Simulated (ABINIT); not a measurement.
# Electron bands of Si

Si (space group I4/mmm, No. 139), with a = 6.651 Å and c = 3.845 Å. The bands below were calculated in ABINIT with the LDA functional (a plane-wave cutoff of 327 eV). Dots are the computed points. Zero is the top of the valence band.

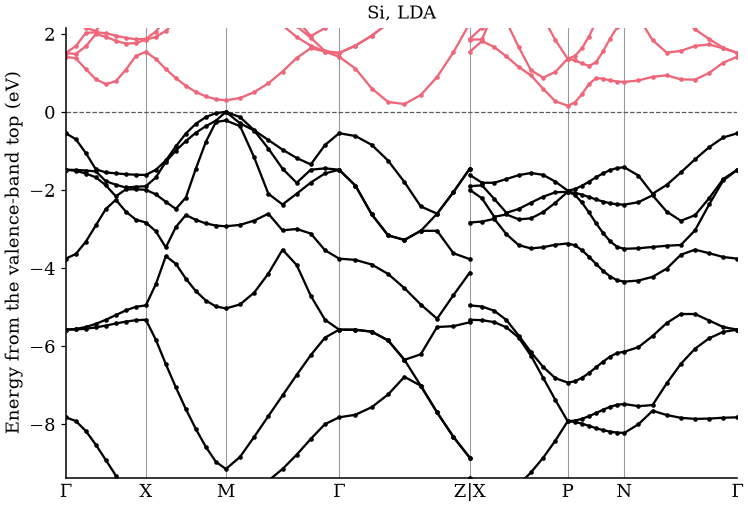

On the lines shown, the highest filled state is at M, the lowest empty one at P. That makes an indirect gap of 0.16 eV. Vertical transitions start at 0.29 eV, at M. Gaps from LDA tend to fall short of measured ones, often by a third or more. This is not the usual form of Si, which has the space group Fd3̄m.

Measured cost of this study's runs, whether or not they are used above (ABINIT, LDA, Si, 4 atoms, cutoff 12 Ha), all on 4 MPI ranks of Arm Neoverse V1, shared host:

| run | k-mesh | wall time |
| --- | --- | --- |
| SCF | 6×6×6 | 6.7 s |
| bands | – | 6.3 s |

Each time is that of one step. Some steps read the files of earlier runs, which need not all be listed here.
